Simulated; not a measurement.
# Lattice dynamics of CdO (Monteponite, Fm-3m)

Aim: the vibrations of CdO (Monteponite, Fm-3m), their spectra, and whether the structure is stable.

Method: DFT PBEsol, scalar-relativistic, plane waves, PAW.

The experiments to compare with:

“Correlations of charge neutrality level with electronic structure and p-d hybridization” (2017, pmc:5244377) quotes from earlier work for CdO, rocksalt (literature value from the 1960s): infrared mode (zone-centre TO) 262 cm⁻¹ [Literature value from 1960s infrared work, described only as suggested; sample details …].

Most raw output is cut from this account.

### 1. The structure

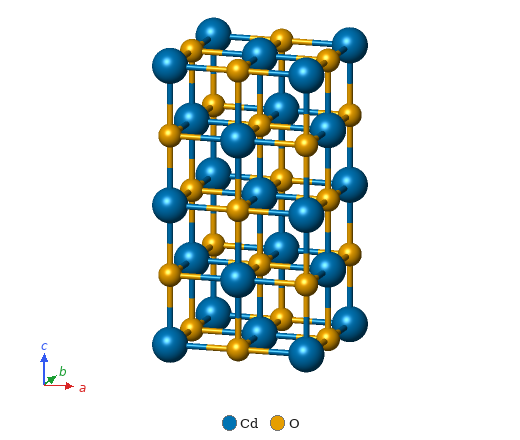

Start, viewed slightly off an axis; cadmium blue, oxygen orange. 1×1×2 cells are drawn. This picture shows the conventional cell, with its axes. Some periodic images of atoms are drawn too.

Coordinates:

```cif
data_structure
_symmetry_space_group_name_H-M 'P 1'
_symmetry_Int_Tables_number 1
_cell_length_a 3.3227
_cell_length_b 3.3227
_cell_length_c 3.3227
_cell_angle_alpha 60.000
_cell_angle_beta 60.000
_cell_angle_gamma 60.000
_cell_volume 25.94
loop_
_atom_site_label
_atom_site_type_symbol
_atom_site_fract_x
_atom_site_fract_y
_atom_site_fract_z
_atom_site_occupancy
Cd1 Cd 0.00000 0.00000 0.00000 1
O2 O 0.50000 0.50000 0.50000 1
```

### 2. Relaxation

The cell and atoms are relaxed, since residual forces and stress would shift the frequencies.

input.yaml

```yaml
crystal:
  lattice:
    - [0.0, 2.3495, 2.3495]
    - [2.3495, 0.0, 2.3495]
    - [2.3495, 2.3495, 0.0]
  atoms:
    - { symbol: Cd, position: [0.0, 0.0, 0.0] }
    - { symbol: O, position: [0.5, 0.5, 0.5] }
kpoints:
  mp_grid: { grid: [18, 18, 18] }
hamiltonian:
  xc: pbesol
scf:
  occupations: { method: gaussian, width: 0.1 }
output:
  forces: true
  stress: true
  eigenvalues: true
relax:
  adjacent_minimum: "off"
  f_tol: 0.005
  max_steps: 80
  cell: { stress_tol: 0.05 }
```

Launch:

```
dft run input.yaml --threads 4 --pin off --max-ram 7168MiB --backend cpu --events-out ev --progress --plain --runs-dir out
```

It took 4.8 s on 4 threads of Arm Neoverse V1, shared host; peak memory 0.39 GiB; 18 s of CPU time.

The steps of the relaxation:

```
step  energy less that of the first step (eV)  largest force component (eV/Å)  pressure (GPa)  volume (Å³)
   1                                   0.0000                          0.0000           -0.79        25.94
   2                                  -0.0009                          0.0000            0.18        25.77
   3                                  -0.0008                          0.0000            0.00        25.80
  4*                                  -0.0003                          0.0000           -0.03        25.80
```

Relaxation steps marked * repeat the geometry before them on a plane-wave basis chosen anew for their cell, so energy and pressure can jump there.

Forces are held to the 48 operations that the run works with; a distortion that breaks them can't arise in this run.

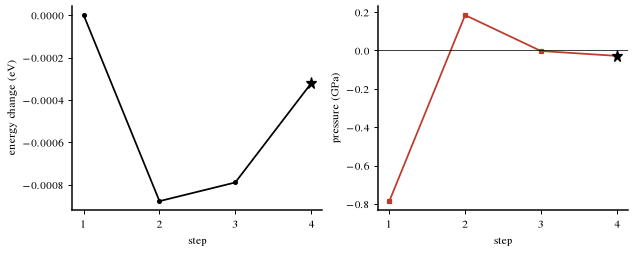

Energy and pressure along the relaxation. Stars mark steps on a basis chosen anew.

```
conventional cell, symmetrised  before  after  change
                         a (Å)   4.699  4.691  -0.2 %
                         b (Å)   4.699  4.691  -0.2 %
                         c (Å)   4.699  4.691  -0.2 %
              volume (Å³/atom)   12.97  12.90  -0.5 %
```

Final coordinates:

```
Cd O
1.0
     0.00000    2.34536    2.34536
     2.34536    0.00000    2.34536
     2.34536    2.34536    0.00000
Cd O
1 1
Direct
  0.00000 0.00000 0.00000
  0.50000 0.50000 0.50000
```

This step gave:

- pressure: -0.02820 GPa
- volume per atom: 12.90 Å³
- gap on the k-mesh: 0 eV

In this step the volume went from 12.97 to 12.90 Å³/atom.

### 3. Relaxing to small forces for the phonons

Phonons need a cell at rest on their own settings, so the relaxation is repeated with tight tolerances on forces and stress on the k mesh and occupations of the first response run.

input.yaml, the sections that differ from step 2:

```yaml
crystal:
  lattice:
    - [0.0, 2.3453603848, 2.3453603848]
    - [2.3453603848, 0.0, 2.3453603848]
    - [2.3453603848, 2.3453603848, 0.0]
  atoms:
    - { symbol: Cd, position: [0.0, 0.0, 0.0] }
    - { symbol: O, position: [0.5, 0.5, 0.5] }
scf:
  occupations: { method: methfessel_paxton, width: 0.2 }
relax:
  adjacent_minimum: "off"
  f_tol: 0.001
  max_steps: 60
  cell: { stress_tol: 0.01 }
# kpoints, hamiltonian, output: as in step 2
```

Wall time 4.7 s (4 threads); peak memory 0.39 GiB.

Little changed from the start: no atom moved by 0.005 Å and no cell edge by 0.1 %.

Numbers from this step:

```
pressure : -0.001797 GPa
```

The forces vanish by symmetry and the pressure is -0.002 GPa, within the tolerances set. The cell now holds 12.90 Å³/atom.

### 4. Zone-centre response

The zone centre is the only wavevector solved here; it holds the modes that light can see, as far as symmetry allows. No field response is asked, since the mesh shows no gap.

input.yaml, the sections that differ from step 3:

```yaml
crystal:
  lattice:
    - [0.0, 2.3450911328, 2.3450911328]
    - [2.3450911328, 0.0, 2.3450911328]
    - [2.3450911328, 2.3450911328, 0.0]
  atoms:
    - { symbol: Cd, position: [0.0, 0.0, 0.0] }
    - { symbol: O, position: [0.5, 0.5, 0.5] }
output:
  eigenvalues: true
phonons:
  method: dfpt
# kpoints, hamiltonian, scf: as in step 3
# relax: removed
```

The job ended after 16 s (4 threads; peak memory 0.8 GiB).

Numbers from this step:

```yaml
sum_rule_residual_before_enforcement: 3.02e-5 eV/Å²
point_group: m-3m
highest_optical_mode_at_the_zone_centre_no_lo_to_term: 253.2 cm⁻¹
lowest_optical_zone_centre_mode: 253.2 cm⁻¹
```

Patterns of degenerate modes are one choice out of their space. The modes at Γ (shares of kinetic energy by element, %):

```
mode  frequency (cm⁻¹)  symmetry  Cd %  O %
   1               0.0  acoustic    88   12
   2               0.0  acoustic    88   12
   3               0.0  acoustic    88   12
   4             253.2       T1u    12   88
   5             253.2       T1u    12   88
   6             253.2       T1u    12   88
```

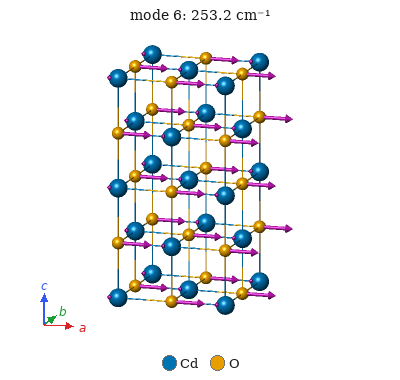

Displacement patterns of mode 6 at Γ; arrows are exaggerated. 1×1×2 conventional cells are drawn. Some periodic images of atoms are drawn too.

Before it was imposed, the acoustic sum rule was missed by 3.0e-5 eV/Å². Small misses are needed for a sound result but don't prove that mesh and cutoff are converged. The lowest optical mode is real, 253 cm⁻¹.

### 5. Summary of results

- space group after relaxation (within 0.01 Å): Fm-3m
- volume per atom: 12.9 Å³
- electronic character: no gap on this mesh
- highest optical mode at the zone centre (no LO-TO term): 253 cm⁻¹
- lowest optical zone-centre mode: 253 cm⁻¹
- imaginary modes at Γ (the only wavevector solved): none

**Reading.** The structure is stable against zone-centre distortions, since no mode there is imaginary; other wavevectors were not solved, so zone-boundary instabilities are untested. The optical modes at Γ form one degenerate level at 253 cm⁻¹. No dispersion was computed. The highest mode in this list at Γ, 253.2 cm⁻¹, is mostly motion of O (88 % of the kinetic energy). With no gap, or one that is small against the smearing, the frequencies hang on the k mesh and the smearing, most of all near Kohn anomalies. A semilocal functional can close a gap that the real compound would have, so the metallic treatment may be an artefact of the level. These are harmonic frequencies at zero temperature: anharmonic shifts, linewidths and thermal expansion are left out.

Computed beside measured:

| quantity | measured | PBEsol, PAW |
| --- | --- | --- |
| infrared mode, zone-centre TO (cm⁻¹) | 262 | 253 (-3.4 %) |

Measured values from pmc:5244377 (2017).

How well it matches: The infrared mode is off by -3.4 %: fair agreement. The grades are ours: good and fair within 3 and 7 % for the infrared mode. For infrared mode the calculation has a static lattice, without zero-point motion or thermal expansion.

[Logs are printed without paths, hosts, clocks, repeated set-up lines and the standing remarks that a program may print on its own settings, such as how far it seeks lower states.]

[Hosts, paths, dates, database ids (printed as entryN), source tags and the programs' standing remarks are cut or masked in the printed files.]
